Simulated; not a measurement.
# Si3N4: relaxing the atoms

Aim: for Si3N4, 6 runs in a chain (relaxing the atoms).

A COD entry behind a cell of this session may itself be a prediction, so a difference from it is no test against experiment.

Computed with an electronic-structure code (DFT r2SCAN, scalar-relativistic, plane waves, PAW, unless a step's input says otherwise).

## Step 1: The starting structure

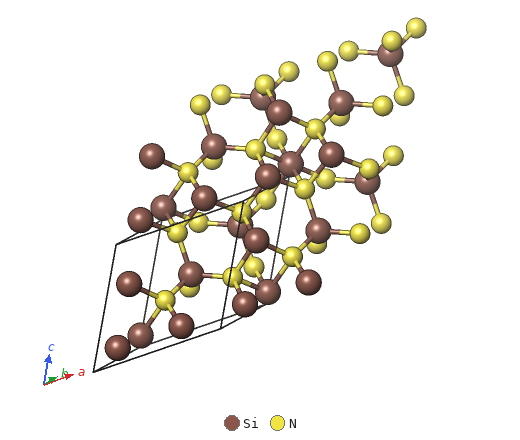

The starting structure, seen slightly off an axis (silicon brown, nitrogen yellow). 2×1×2 cells are drawn.

Coordinates:

```
Si N
1.0
     0.00000    3.72310    3.72310
     3.72310    0.00000    3.72310
     3.72310    3.72310    0.00000
Si N
6 8
Direct
  0.12500 0.12500 0.12500
  0.62500 0.12500 0.12500
  0.12500 0.12500 0.62500
  0.12500 0.62500 0.12500
  0.50000 0.50000 0.50000
  0.75000 0.75000 0.75000
  0.88240 0.88240 0.88240
  0.89720 0.36760 0.36760
  0.88240 0.88240 0.35280
  0.36760 0.89720 0.36760
  0.35280 0.88240 0.88240
  0.36760 0.36760 0.36760
  0.88240 0.35280 0.88240
  0.36760 0.36760 0.89720
```

The structure rests on an entry of the Crystallography Open Database; cell or positions may have been set otherwise for this series.

## Step 2: Relaxing the atoms: Si3N4, no spin

File input.yaml:

```yaml
crystal:
  lattice:
    - [0.0, 3.7231025, 3.7231025]
    - [3.7231025, 0.0, 3.7231025]
    - [3.7231025, 3.7231025, 0.0]
  atoms:
    - { symbol: Si, position: [0.125, 0.125, 0.125] }
    - { symbol: Si, position: [0.625, 0.125, 0.125] }
    - { symbol: Si, position: [0.125, 0.125, 0.625] }
    - { symbol: Si, position: [0.125, 0.625, 0.125] }
    - { symbol: Si, position: [0.5, 0.5, 0.5] }
    - { symbol: Si, position: [0.75, 0.75, 0.75] }
    - { symbol: "N", position: [0.8824, 0.8824, 0.8824] }
    - { symbol: "N", position: [0.8972, 0.3676, 0.3676] }
    - { symbol: "N", position: [0.8824, 0.8824, 0.3528] }
    - { symbol: "N", position: [0.3676, 0.8972, 0.3676] }
    - { symbol: "N", position: [0.3528, 0.8824, 0.8824] }
    - { symbol: "N", position: [0.3676, 0.3676, 0.3676] }
    - { symbol: "N", position: [0.8824, 0.3528, 0.8824] }
    - { symbol: "N", position: [0.3676, 0.3676, 0.8972] }
scf:
  occupations: { method: fixed }
output:
  forces: true
  stress: true
  eigenvalues: true
  write_density: true
  write_potential: true
  elf: true
  volumetric_format: npy
kpoints:
  mp_grid: { grid: [5, 5, 5] }
hamiltonian:
  xc: r2scan
relax:
  f_tol: 0.003
  max_steps: 60
```

Launch:

```bash
$ dft run input.yaml --threads 8 --pin off --max-ram 32768MiB --backend cpu --events-out ev --progress --plain --runs-dir out
```

The program printed (excerpt; [...] marks lines left out):

```text
Warning: output.stress: scf.convergence.dr2_threshold = 9e-9 eV (the default of a walk held to its f_tol) is looser than the 1.4e-9 eV advised for a printed stress (1e-10 eV for each atom of the cell: 14). What an SCF threshold leaves in a stress goes as its square root, and in the free [...]
Warning: RAYON_NUM_THREADS=8 ignored (pool sized by the plan → 8); use --threads N
[...]
Pseudopotentials: kind: paw
Pseudopotential: Si, paw, valence charge 4, recommended cutoff 500 eV (meta_gga), Si.paw
Pseudopotential: N, paw, valence charge 5, recommended cutoff 500 eV (meta_gga), N.paw
Functional definition: r2SCAN
[...]
Crystal: 14 atoms, lattice volume = 103.216 Å³
Basis set: ecut = 500 eV, 2685 PW (Γ), exchange–correlation on 160×160×160 points (64 copies of the dense FFT grid, shifted against one another)
Bands: 46, of which v1, the nominal top of the filled ones, is band 32 counted from 1 (31 counted from 0)
Symmetry: 48 space group operations
Space group: Fd-3m (ITA 227), of the structure as read, at distance tolerance 4.7e-5 Å
k-points: 10 of 125
[...]
SCF iter   1: F=—  HF=-6926.214891 eV  |F-HF|=—  |Δ(HF+E_count)|=         —  Δρ=7.53e-3  dr2=5.22e-2  dr2_τ=2.13e0  ethr=1.77e-3  ⟨swp⟩=5.3  Hψ=1958  notcnv=0  defer=111
[...]
relax step   1: F+E_penalty+E_count = -6927.00584323 eV  Δ(F+E_penalty+E_count) = +0.000e0 eV  max|allowed force component| = 2.542e-1 eV/Å  Δτ_max = 0.0000 Å  (7 SCF iters, dr2 threshold 2.25e-7 eV, accepted)
[...]
  atom   6  Si    -0.00000000     0.00000000     0.00000000
  atom   7  N      0.00013078     0.00013078     0.00013078
  atom   8  N     -0.00013078     0.00013078     0.00013078
[...]
--- Stress (GPa, compression-positive) ---
       45.330480       0.000000      -0.000000
        0.000000      45.330480      -0.000000
        0.000000      -0.000000      45.330480
  P = ⅓ Tr σ = 45.3305 GPa (453.305 kbar)
--- Band table (eV; the first three rows and the last of 10) ---
[...]
--- Relaxed structure (4 steps of the walk, 4 accepted, 0 SCFs on fresh bases) ---
  F+E_penalty+E_count = -6927.01756279 eV   max|allowed force component| = 1.344e-4 eV/Å
  atoms:
    - { symbol: Si, position: [0.12499999999999999, 0.12499999999999999, 0.12499999999999999] }
    - { symbol: Si, position: [0.6249999999999999, 0.125, 0.125] }
    - { symbol: Si, position: [0.12499999999999999, 0.12499999999999999, 0.6249999999999999] }
    - { symbol: Si, position: [0.125, 0.6249999999999999, 0.125] }
    - { symbol: Si, position: [0.49999999999999994, 0.49999999999999994, 0.49999999999999994] }
    - { symbol: Si, position: [0.7499999999999999, 0.7499999999999999, 0.7499999999999999] }
    - { symbol: N, position: [0.8818845268204238, 0.8818845268204238, 0.8818845268204238] }
    - { symbol: N, position: [0.8956535804612721, 0.3681154731795758, 0.3681154731795758] }
    - { symbol: N, position: [0.8818845268204238, 0.8818845268204238, 0.35434641953872803] }
    - { symbol: N, position: [0.3681154731795758, 0.8956535804612721, 0.3681154731795758] }
    - { symbol: N, position: [0.35434641953872803, 0.8818845268204238, 0.8818845268204238] }
    - { symbol: N, position: [0.3681154731795758, 0.3681154731795758, 0.3681154731795758] }
    - { symbol: N, position: [0.8818845268204238, 0.35434641953872803, 0.8818845268204238] }
    - { symbol: N, position: [0.3681154731795758, 0.3681154731795758, 0.8956535804612721] }
```

Wall time 3.6 s (8 threads of Intel Xeon 6975P-C (Granite Rapids), shared host); peak memory 0.93 GiB.

Relaxation path:

| step | E - E(step 1) (eV/cell) | largest force component (eV/Å) |
| --- | --- | --- |
| 1 | 0.0000 | 0.2542 |
| 2 | -0.0092 | 0.1171 |
| 3 | -0.0117 | 0.0003 |
| 4 | -0.0117 | 0.0001 |

Step 1 is the start.

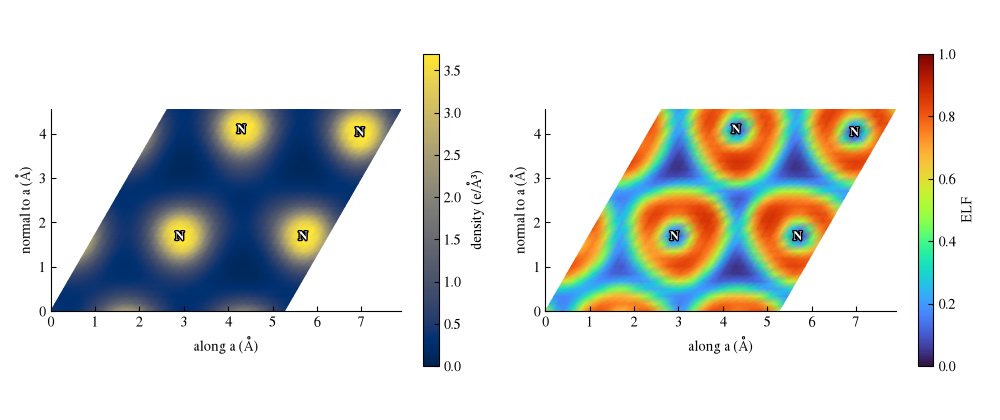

Density (left) and ELF (right) in a lattice plane of the grid's cell (edges 5.27 and 5.27 Å, at 0.354 of the third edge), which holds N. Only atoms in the plane are labelled. Both are smooth fields of the valence electrons: close to the nuclei they are not physical.

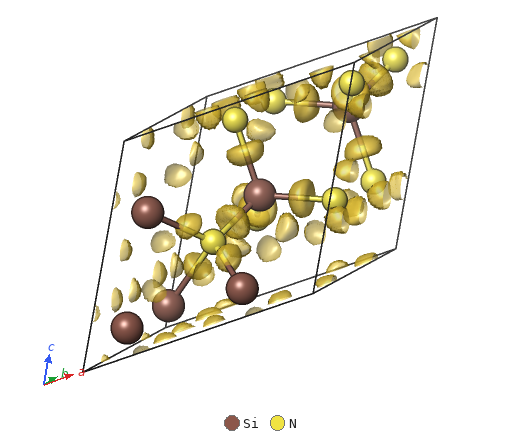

Surface of ELF = 0.85, drawn in one cell.

Maxima of ELF outside the ion cores: 0.91 on the N–Si line, 0.7 Å from N.

## Step 3: Relaxing the atoms

Edit input.yaml of step 2 so:

```diff
@@ -2,5 +2,5 @@
   lattice:
-    - [0.0, 3.7231025, 3.7231025]
-    - [3.7231025, 0.0, 3.7231025]
-    - [3.7231025, 3.7231025, 0.0]
+    - [0.0, 3.761485, 3.761485]
+    - [3.761485, 0.0, 3.761485]
+    - [3.761485, 3.761485, 0.0]
   atoms:
@@ -26,6 +26,2 @@
   eigenvalues: true
-  write_density: true
-  write_potential: true
-  elf: true
-  volumetric_format: npy
 kpoints:
```

Launch:

```bash
$ dft run input.yaml --threads 8 --pin off --max-ram 32768MiB --backend cpu --events-out ev --progress --plain --runs-dir out
```

The program printed (excerpt; [...] marks lines left out):

```text
Warning: output.stress: scf.convergence.dr2_threshold = 9e-9 eV (the default of a walk held to its f_tol) is looser than the 1.4e-9 eV advised for a printed stress (1e-10 eV for each atom of the cell: 14). What an SCF threshold leaves in a stress goes as its square root, and in the free [...]
Warning: RAYON_NUM_THREADS=8 ignored (pool sized by the plan → 8); use --threads N
[...]
[... 4 set-up lines as earlier in the session ...]
[...]
Crystal: 14 atoms, lattice volume = 106.441 Å³
Basis set: ecut = 500 eV, 2733 PW (Γ), exchange–correlation on 160×160×160 points (64 copies of the dense FFT grid, shifted against one another)
Bands: 46, of which v1, the nominal top of the filled ones, is band 32 counted from 1 (31 counted from 0)
[... 2 set-up lines as earlier in the session ...]
[...]
--- Band table (eV; the first three rows and the last of 10) ---
[...]
--- Relaxed structure (4 steps of the walk, 4 accepted, 0 SCFs on fresh bases) ---
  F+E_penalty+E_count = -6927.78198885 eV   max|allowed force component| = 4.475e-5 eV/Å
  atoms:
    - { symbol: Si, position: [0.125, 0.125, 0.125] }
    - { symbol: Si, position: [0.625, 0.125, 0.125] }
    - { symbol: Si, position: [0.125, 0.125, 0.625] }
    - { symbol: Si, position: [0.125, 0.625, 0.125] }
    - { symbol: Si, position: [0.5, 0.5, 0.5] }
    - { symbol: Si, position: [0.75, 0.75, 0.75] }
    - { symbol: N, position: [0.882017533615447, 0.882017533615447, 0.882017533615447] }
    - { symbol: N, position: [0.896052600846341, 0.367982466384553, 0.367982466384553] }
    - { symbol: N, position: [0.882017533615447, 0.882017533615447, 0.353947399153659] }
    - { symbol: N, position: [0.367982466384553, 0.896052600846341, 0.367982466384553] }
    - { symbol: N, position: [0.353947399153659, 0.882017533615447, 0.882017533615447] }
    - { symbol: N, position: [0.367982466384553, 0.367982466384553, 0.367982466384553] }
    - { symbol: N, position: [0.882017533615447, 0.353947399153659, 0.882017533615447] }
    - { symbol: N, position: [0.367982466384553, 0.367982466384553, 0.896052600846341] }
```

It took 2.6 s on 8 threads of Intel Xeon 6975P-C (Granite Rapids), shared host; peak memory 0.89 GiB.

Relaxation path:

| step | E - E(step 1) (eV/cell) | largest force component (eV/Å) |
| --- | --- | --- |
| 1 | 0.0000 | 0.1765 |
| 2 | -0.0048 | 0.0813 |
| 3 | -0.0061 | 0.0001 |
| 4 | -0.0061 | 0.0000 |

Step 1 is the start.

## Step 4: Relaxing the atoms

Edit input.yaml of step 3 so:

```diff
@@ -2,5 +2,5 @@
   lattice:
-    - [0.0, 3.761485, 3.761485]
-    - [3.761485, 0.0, 3.761485]
-    - [3.761485, 3.761485, 0.0]
+    - [0.0, 3.7998675, 3.7998675]
+    - [3.7998675, 0.0, 3.7998675]
+    - [3.7998675, 3.7998675, 0.0]
   atoms:
```

Launch:

```bash
$ dft run input.yaml --threads 8 --pin off --max-ram 32768MiB --backend cpu --events-out ev --progress --plain --runs-dir out
```

The program printed (excerpt; [...] marks lines left out):

```text
Warning: output.stress: scf.convergence.dr2_threshold = 9e-9 eV (the default of a walk held to its f_tol) is looser than the 1.4e-9 eV advised for a printed stress (1e-10 eV for each atom of the cell: 14). What an SCF threshold leaves in a stress goes as its square root, and in the free [...]
Warning: RAYON_NUM_THREADS=8 ignored (pool sized by the plan → 8); use --threads N
[...]
[... 4 set-up lines as earlier in the session ...]
[...]
Crystal: 14 atoms, lattice volume = 109.733 Å³
Basis set: ecut = 500 eV, 2733 PW (Γ), exchange–correlation on 160×160×160 points (64 copies of the dense FFT grid, shifted against one another)
Bands: 46, of which v1, the nominal top of the filled ones, is band 32 counted from 1 (31 counted from 0)
[... 1 set-up line as earlier in the session ...]
Space group: Fd-3m (ITA 227), of the structure as read, at distance tolerance 4.8e-5 Å
[...]
--- Relaxed structure (4 steps of the walk, 4 accepted, 0 SCFs on fresh bases) ---
  F+E_penalty+E_count = -6928.28417994 eV   max|allowed force component| = 1.839e-4 eV/Å
  atoms:
    - { symbol: Si, position: [0.125, 0.125, 0.125] }
    - { symbol: Si, position: [0.625, 0.125, 0.125] }
    - { symbol: Si, position: [0.125, 0.125, 0.625] }
    - { symbol: Si, position: [0.125, 0.625, 0.125] }
    - { symbol: Si, position: [0.5, 0.5, 0.5] }
    - { symbol: Si, position: [0.75, 0.75, 0.75] }
    - { symbol: N, position: [0.8821604763719817, 0.8821604763719817, 0.8821604763719817] }
    - { symbol: N, position: [0.8964814291159451, 0.36783952362801836, 0.3678395236280183] }
    - { symbol: N, position: [0.8821604763719817, 0.8821604763719817, 0.3535185708840547] }
    - { symbol: N, position: [0.36783952362801836, 0.8964814291159451, 0.3678395236280183] }
    - { symbol: N, position: [0.3535185708840547, 0.8821604763719817, 0.8821604763719818] }
    - { symbol: N, position: [0.36783952362801836, 0.36783952362801836, 0.36783952362801836] }
    - { symbol: N, position: [0.8821604763719817, 0.3535185708840547, 0.8821604763719818] }
    - { symbol: N, position: [0.36783952362801836, 0.36783952362801836, 0.8964814291159451] }
```

Run time: 3.3 s. Hardware: 8 threads of Intel Xeon 6975P-C (Granite Rapids), shared host; peak memory 0.89 GiB.

The steps of the relaxation:

| step | energy from step 1 (eV/cell) | largest force component (eV/Å) |
| --- | --- | --- |
| 1 | 0.0000 | 0.1034 |
| 2 | -0.0018 | 0.0477 |
| 3 | -0.0023 | 0.0001 |
| 4 | -0.0023 | 0.0002 |

Step 1 is the start.

[end of part 1 of 2]
